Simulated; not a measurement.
# MnBr2 (single layer cut from the bulk crystal) (one layer): Fermi surface or band edges

Aim: solve MnBr2 (single layer cut from the bulk crystal) (one layer) self-consistently, get levels and band slopes on a dense mesh, and map the Fermi surface or, if there is a gap, the valleys at its edges.

The COD entry's cell or inner coordinates are ideal or old and differ from later refinements, so a difference from it is no clean test against experiment.

Method: DFT PBE, scalar-relativistic, plane waves, PAW; levels and slopes on a dense k mesh at the converged density.

## 1. The system as given

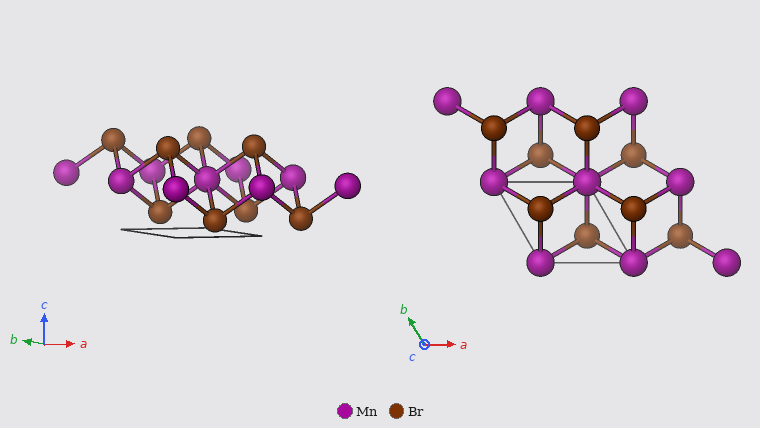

The starting structure, seen from the side (left, normal up) and from above (right) (manganese purple, bromine brown). 2×2×1 cells are drawn. Atoms on the faces are drawn again on the opposite ones.

Structure file:

```cif
data_structure
_symmetry_space_group_name_H-M 'P-3m1'
_symmetry_Int_Tables_number 164
_cell_length_a 3.8200
_cell_length_b 3.8200
_cell_length_c 16.0950
_cell_angle_alpha 90.000
_cell_angle_beta 90.000
_cell_angle_gamma 120.000
_cell_volume 203.40
loop_
_atom_site_label
_atom_site_type_symbol
_atom_site_symmetry_multiplicity
_atom_site_Wyckoff_symbol
_atom_site_fract_x
_atom_site_fract_y
_atom_site_fract_z
_atom_site_occupancy
Mn1 Mn 1 b 0.00000 0.00000 0.50000 1
Br1 Br 2 d 0.33333 0.66667 0.59615 1
```

The structure comes from the Crystallography Open Database and is not relaxed.

## 2. The run

The input, input.yaml:

```yaml
crystal:
  lattice:
    - [3.82000128, 0.0, 0.0]
    - [-1.91000064, 3.30821815, 0.0]
    - [0.0, 0.0, 16.095]
  atoms:
    - { symbol: Mn, position: [0.0, 0.0, 0.5], spin: 4.0 }
    - { symbol: Br, position: [0.33333333, 0.66666667, 0.59614787] }
    - { symbol: Br, position: [0.66666667, 0.33333333, 0.40385213] }
basis:
  ecutwfc: 420
kpoints:
  mp_grid: { grid: [24, 24, 1] }
hamiltonian:
  xc: pbe
scf:
  occupations: { method: gaussian, width: 0.05 }
output:
  forces: true
  eigenvalues: true
  eigenstates:
    nscf_kmesh: { grid: [48, 48, 1] }
    top_band: c6
    de_dk: true
    localisation: true
  populations: true
checkpoint:
  write: ck
  compress: false
  write_wavefunctions: false
  write_every: 100000
magnetization:
  spin_polarized: true
```

Launch:

```
> dft run input.yaml --threads 1 --pin off --max-ram 3072MiB --backend cpu --events-out ev --progress --plain --runs-dir out
```

Standard output:

```text
Warning: RAYON_NUM_THREADS=1 ignored (pool sized by the plan → 1); use --threads N
Engine: dft, x86_64-unknown-linux-gnu
Pseudopotentials: kind: paw
Pseudopotential: Mn, paw, valence charge 15, recommended cutoff 420 eV (normal), Mn.paw
Pseudopotential: Br, paw, valence charge 7, recommended cutoff 420 eV (normal), Br.paw
Functional definition: PBE
  parameter kappa = 0.804
  parameter beta = 0.06672455060314922
  exchange = pbe_x(kappa = kappa, mu = beta*pi^2/3)
  correlation = pbe_c(beta = beta)
Crystal: 3 atoms, lattice volume = 203.399 Å³
Basis set: ecut = 420 eV, 3977 PW (Γ), exchange–correlation on 54×54×216 points (8 copies of the dense FFT grid, shifted against one another)
Bands: 21, of which v1, the nominal top of the filled ones, is band 15 counted from 1 (14 counted from 0)
Symmetry: 12 space group operations
Space group: P-3m1 (ITA 164), of the structure as read, at distance tolerance 5.9e-5 Å
Magnetic group: BNS 164.85 (UNI 1315), of the structure as read, at distance tolerance 5.9e-5 Å
k-points: 61 of 576
Non-local potential: Mn, projectors of the file, l = 0: 3, l = 1: 2, l = 2: 3, l = 3: 1
Non-local potential: Br, projectors of the file, l = 0: 2, l = 1: 2, l = 2: 2
PAW form: soft (Blöchl's): semilocal exchange-correlation on the pseudo side does not see the compensation charge
PAW one-centre angular grid: Mn, 590 points (default); XC on 64 Gauss nodes
PAW one-centre angular grid: Br, 110 points (default); XC on 64 Gauss nodes
Initial density: superposition of atomic densities (neutral atoms: chi_scale 0, normalization atom)
Starting moments: Σ|m| = 4 μB on 1 of 3 sites
Initial wavefunctions: pseudopotential atomic-orbital guess
Functional: x = pbe(κ = 0.804, μ = 0.2195149727645171), c = pbe(β = 0.06672455060314922)
iter 1 solved again at ethr=1.65e-3 eV; its pass at ethr=3.10e-3 eV (dr2=4.77e-1 eV) is discarded
SCF iter   1: F=—  HF=-9467.341428 eV  |F-HF|=—  |Δ(HF+E_count)|=         —  Δρ=3.05e-2 (↑3.05e-2 ↓2.00e-2)  dr2=4.59e-1  dr2_m=1.11e0  M=5.000 μB ∫|m|=5.001 μB  β_m=0.30  ethr=1.65e-3  ⟨swp⟩=1.0  Hψ=19216  notcnv=0
Mixer restart at iter 1: flushing history
preconditioner: auto → Resta (q_TF=auto, 1.972 Å⁻¹)  ε∞=2.5  [insulator: Δε(μ)=1.571 eV  Ē_g=9.733 eV  σ=0.050 eV  W_gap=1.00  n_scr=28 (ndim 8)  ℏωp=11.9 eV  f_vac=0.592  D(μ)=0.00/eV (n_scr^D=0)  ε∞_Penn≈2.5  vacuum switching on, ρ_ref=6.9e-3 e/Å³]
spin=Collinear: Resta preconditioning applied to the charge; magnetization (m = ρ↑ − ρ↓) channel mixes plain (no charge-response kernel on spin).
SCF iter   2: F=—  HF=-9467.388353 eV  |F-HF|=—  |Δ(HF+E_count)|=   4.69e-2  Δρ=2.00e-2 (↑2.00e-2 ↓1.38e-2)  dr2=1.92e-1  dr2_m=4.96e-1  M=5.000 μB ∫|m|=5.001 μB  β_m=0.59  ethr=1.58e-3  ⟨swp⟩=2.1  Hψ=3233  notcnv=0
SCF iter   3: F=—  HF=-9467.558518 eV  |F-HF|=—  |Δ(HF+E_count)|=         —  Δρ=1.39e-3 (↑9.10e-4 ↓1.39e-3)  dr2=7.44e-3  dr2_m=6.00e-4  M=5.000 μB ∫|m|=5.001 μB  β_m=0.59  ethr=6.63e-4  ⟨swp⟩=3.0  Hψ=5318  notcnv=0
SCF iter   4: F=—  HF=-9467.562290 eV  |F-HF|=—  |Δ(HF+E_count)|=   3.77e-3  Δρ=5.57e-4 (↑4.07e-4 ↓5.57e-4)  dr2=1.18e-3  dr2_m=1.39e-4  M=5.000 μB ∫|m|=5.001 μB  β_m=0.74  ethr=2.56e-5  ⟨swp⟩=2.0  Hψ=4306  notcnv=0  defer=2
SCF iter   5: F=—  HF=-9467.564077 eV  |F-HF|=—  |Δ(HF+E_count)|=   1.79e-3  Δρ=3.11e-4 (↑3.11e-4 ↓1.04e-4)  dr2=1.56e-4  dr2_m=4.28e-5  M=5.000 μB ∫|m|=5.001 μB  β_m=0.77  ethr=4.06e-6  ⟨swp⟩=2.0  Hψ=4006  notcnv=0  defer=4
SCF iter   6: F=—  HF=-9467.564073 eV  |F-HF|=—  |Δ(HF+E_count)|=   4.59e-6  Δρ=1.54e-4 (↑1.54e-4 ↓1.02e-4)  dr2=1.06e-4  dr2_m=4.71e-6  M=5.000 μB ∫|m|=5.001 μB  β_m=0.66  ethr=5.36e-7  ⟨swp⟩=2.0  Hψ=5109  notcnv=0  defer=4
SCF iter   7: F=—  HF=-9467.564069 eV  |F-HF|=—  |Δ(HF+E_count)|=   3.88e-6  Δρ=5.57e-5 (↑5.57e-5 ↓3.86e-5)  dr2=1.39e-5  dr2_m=6.54e-7  M=5.000 μB ∫|m|=5.001 μB  β_m=0.75  ethr=3.65e-7  ⟨swp⟩=2.1  Hψ=3700  notcnv=0  defer=4
SCF iter   8: F=—  HF=-9467.564066 eV  |F-HF|=—  |Δ(HF+E_count)|=   3.31e-6  Δρ=1.19e-5 (↑1.19e-5 ↓1.01e-5)  dr2=9.47e-7  dr2_m=2.92e-8  M=5.000 μB ∫|m|=5.001 μB  β_m=0.81  ethr=4.81e-8  ⟨swp⟩=2.5  Hψ=4016  notcnv=0  defer=4
SCF iter   9: F=—  HF=-9467.564066 eV  |F-HF|=—  |Δ(HF+E_count)|=   1.53e-7  Δρ=2.25e-6 (↑2.25e-6 ↓1.62e-6)  dr2=2.85e-8  dr2_m=8.18e-10  M=5.000 μB ∫|m|=5.001 μB  β_m=0.90  ethr=3.27e-9  ⟨swp⟩=2.5  Hψ=3972  notcnv=0  defer=4
SCF iter  10: F=—  HF=-9467.564066 eV  |F-HF|=—  |Δ(HF+E_count)|=   2.72e-9  Δρ=1.49e-7 (↑1.49e-7 ↓1.33e-7)  dr2=6.35e-11  dr2_m=2.43e-11  M=5.000 μB ∫|m|=5.001 μB  β_m=0.95  ethr=9.83e-11  ⟨swp⟩=2.4  Hψ=4568  notcnv=0  defer=4
SCF iter  11: F=—  HF=-9467.564066 eV  |F-HF|=—  |Δ(HF+E_count)|=  5.46e-11  Δρ=1.06e-7 (↑1.06e-7 ↓2.38e-8)  dr2=2.27e-11  dr2_m=4.17e-12  M=5.000 μB ∫|m|=5.001 μB  β_m=0.98  ethr=1.00e-12  ⟨swp⟩=2.6  Hψ=4266  notcnv=0  defer=4
SCF iter  12: F=-9467.564066 eV  HF=-9467.564066 eV  |F-HF|=7.28e-12  |Δ(HF+E_count)|=  3.64e-12  Δρ=5.94e-9 (↑5.94e-9 ↓3.97e-9)  dr2=1.00e-13  dr2_m=2.02e-14  M=5.000 μB ∫|m|=5.001 μB  ethr=1.00e-12  ⟨swp⟩=5.9  Hψ=12579  notcnv=0
SCF 1 converged in 12 iterations: F = -9467.564066 eV  dr2 = 1.00e-13
NSCF: frozen V_eff on 217 k-points
SCF converged after 12 iterations
Magnetization: 5.0000 μB (17.0000 up, 12.0000 down)
Absolute magnetization: 5.0002 μB (∫|ρ↑−ρ↓|, with the PAW one-centre terms)
Spin contamination: 0.0076 ħ² per cell (⟨S²⟩ above its minimum at these occupations)
Per-site moments (μB) at R_I (Å): [(4.42496780462322, 1.1113712107343396), (0.11008989267173967, 1.1113712107343396), (0.11008989267173995, 1.11137121073434)]
Free energy (F): -9467.564066 eV
Harris-Foulkes:  -9467.564066 eV  (|F-HF|=7.28e-12)
Internal energy: -9467.564066 eV  (E = F + TS)
E sigma→0 (E₀):  -9467.564066 eV
Fermi energy:    -0.908883 eV
--- Per-component energies (eV) ---
  E_band       = -592.300602
  E_kinetic    = 564.417610
  E_local      = -11936.509105  (includes V_loc(G=0)·N_el)
  E_nonlocal   = 394.943829
  E_hartree    = 5533.292844
  E_xc         = -638.542872
  E_vxc        = -347.095078  (∫ρ·V_xc dr)
  E_paw        = -5801.787359  (= ΣΔE_a)
  E_vpaw       = -334.643553  (= ΣTr[D̂ρ^β])
  E_aug_tail   = -0.000010  (compensation charges beyond the density's cutoff)
  E_ewald      = 2416.620996
  E_smearing   = -0.000000  (= −TS)
  E_closure    = 0.000000  (closes the sum)
  Σ components = -9467.564066   (vs F -9467.564066, Δ=0.00e0)
--- Forces (eV/Å), atoms counted from 1 ---
  atom   1  Mn     0.00000000     0.00000000     0.00000000
  atom   2  Br     0.00000000    -0.00000000    -0.05664029
  atom   3  Br    -0.00000000     0.00000000     0.05664029
  max |Σ_I F_I| component: 1.85e-17 eV/Å
--- Band table (eV; the first three rows and the last of 122) ---
  k-point 0 ↑: bands = ["-82.7434", "-51.4993", "-51.4993", "-51.4955", "-16.7399", "-16.2575", "-6.3779", "-5.1886", "-5.1886", "-3.9145", "-3.9145", "-3.7272", "-3.5852", "-3.0986", "-3.0986", "-1.6526", "-1.6526", "1.5932", "2.9994", "4.0284", "4.0932"]
  k-point 1 ↑: bands = ["-82.7434", "-51.4993", "-51.4993", "-51.4955", "-16.7314", "-16.2536", "-6.3650", "-5.2112", "-5.1851", "-3.9385", "-3.9319", "-3.7071", "-3.6265", "-3.1043", "-3.0937", "-1.7058", "-1.6617", "1.6620", "3.0850", "4.0478", "4.1146"]
  k-point 2 ↑: bands = ["-82.7434", "-51.4995", "-51.4993", "-51.4955", "-16.7066", "-16.2422", "-6.3275", "-5.2729", "-5.1750", "-4.0388", "-3.9792", "-3.7121", "-3.6559", "-3.1172", "-3.0838", "-1.8470", "-1.6863", "1.8528", "3.3166", "4.1021", "4.1802"]
  k-point 60 ↓: bands = ["-77.8969", "-46.7493", "-46.7493", "-46.7348", "-15.9251", "-15.9251", "-5.6493", "-5.3153", "-5.3153", "-4.6452", "-4.0491", "-4.0491", "0.4566", "0.5922", "0.5922", "1.1671", "1.1671", "4.3039", "5.5993", "5.5993", "7.1270"]
--- Löwdin populations: 3 sites ---
  site symbol       q [e]    m [muB]
     0     Mn     13.9585     4.6348
     1     Br      7.4407     0.1687
     2     Br      7.4407     0.1687
  spilling = 0.005521 (of n_electrons = 29.000000)
```

It took 69 s on 1 thread of Intel Xeon 6975P-C (Granite Rapids), shared host; peak memory 1.2 GiB.

The time includes the short passes below, which read the saved density.

## 3. Levels on the dense mesh

Levels at named points, in eV from the valence-band top, on the 48×48×1 mesh:

```
        band     Γ      K      M  lowest  highest
  spin-up 16  0.00  -0.46  -0.24   -0.63     0.00
  spin-up 17  0.00  -0.46  -0.14   -0.46     0.00
spin-down 13  1.84   2.11   1.49    1.49     2.11
spin-down 14  1.84   2.25   2.31    1.84     2.31
spin-down 15  1.98   2.25   2.39    1.98     2.39
```

## 4. Curvature at the band extrema

A second pass solves small stars of points around each extremum from the saved density; its log was not kept.

The input, input.yaml:

```yaml
crystal:
  lattice:
    - [3.82000128, 0.0, 0.0]
    - [-1.91000064, 3.30821815, 0.0]
    - [0.0, 0.0, 16.095]
  atoms:
    - { symbol: Mn, position: [0.0, 0.0, 0.5], spin: 4.0 }
    - { symbol: Br, position: [0.33333333, 0.66666667, 0.59614787] }
    - { symbol: Br, position: [0.66666667, 0.33333333, 0.40385213] }
basis:
  ecutwfc: 420
kpoints:
  mp_grid: { grid: [24, 24, 1] }
hamiltonian:
  xc: pbe
scf:
  occupations: { method: gaussian, width: 0.05 }
checkpoint:
  read: start.run
  post_process_only: true
magnetization:
  spin_polarized: true
output:
  eigenstates:
    kpoints:
      - [0.0, 0.0, 0.0]
      - [0.0072957, -0.0036478, 0.0]
      - [-0.0072957, 0.0036478, 0.0]
      - [0.0, 0.0063182, 0.0]
      - [0.0, -0.0063182, 0.0]
      - [0.0, -0.5, 0.0]
      - [0.0072957, -0.5036478, 0.0]
      - [-0.0072957, -0.4963522, 0.0]
      - [0.0, -0.4936818, 0.0]
      - [0.0, -0.5063182, 0.0]
      - [0.0, -0.5, 0.0]
      - [0.0072957, -0.5036478, 0.0]
      - [-0.0072957, -0.4963522, 0.0]
      - [0.0, -0.4936818, 0.0]
      - [0.0, -0.5063182, 0.0]
      - [0.0, 0.0, 0.0]
      - [0.0072957, -0.0036478, 0.0]
      - [-0.0072957, 0.0036478, 0.0]
      - [0.0, 0.0063182, 0.0]
      - [0.0, -0.0063182, 0.0]
    top_band: c6
    de_dk: true
```

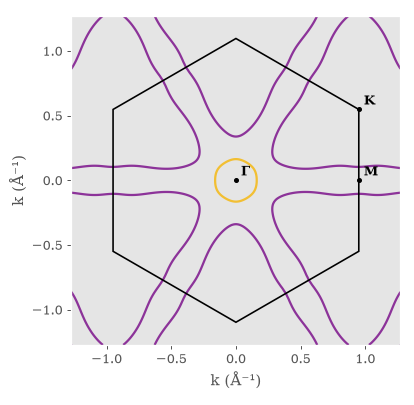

Constant-energy contours of one free-standing MnBr₂ layer cut from the bulk crystal (space group of the slab cell P-3m1), 0.20 eV below the valence-band maximum (one colour a band).

Valence band: one maximum at Γ (spin up), two bands meeting there, with masses along x of 0.43 and 2.58 mₑ; three equivalent maxima at M (spin up), 0.14 eV below the edge, nearly flat in one direction, with mass 0.63 mₑ across.

Conduction band: three equivalent minima at M (spin down), principal masses 0.66 and 3.76 mₑ; one minimum at Γ (spin down), 0.35 eV above the edge, two bands meeting there, with masses along x of 1.51 and 8.21 mₑ.

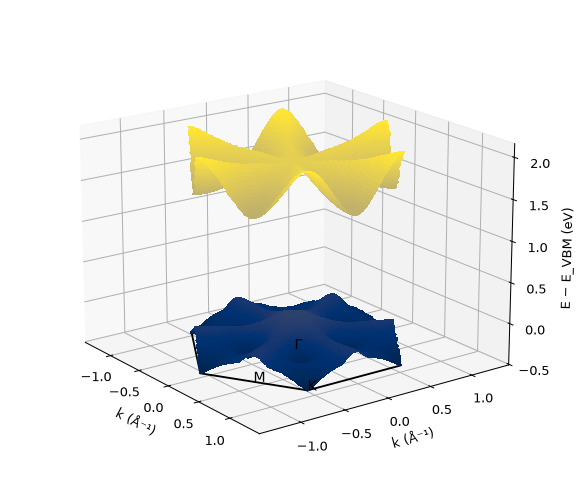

Two bands of a MnBr2 monolayer (space group of the slab cell P-3m1) over the plane of the sheet: the highest mostly filled and the lowest mostly empty one, cut off 3 eV from their edges.

## 5. Results

| quantity | value |
| --- | --- |
| gap | 1.49 eV, indirect |
| valence top | one maximum at Γ (spin up), two bands meeting there, with masses along x of 0.43 and 2.58 mₑ |
| conduction bottom | three equivalent minima at M (spin down), principal masses 0.66 and 3.76 mₑ |

What this shows: The gap is indirect, 1.49 eV at this level of theory, which underestimates gaps. The magnetic order is the one reached from the typed starting moments, not necessarily the lowest. Spin-orbit coupling, left out here, would split the bands that meet at an edge and change their masses.
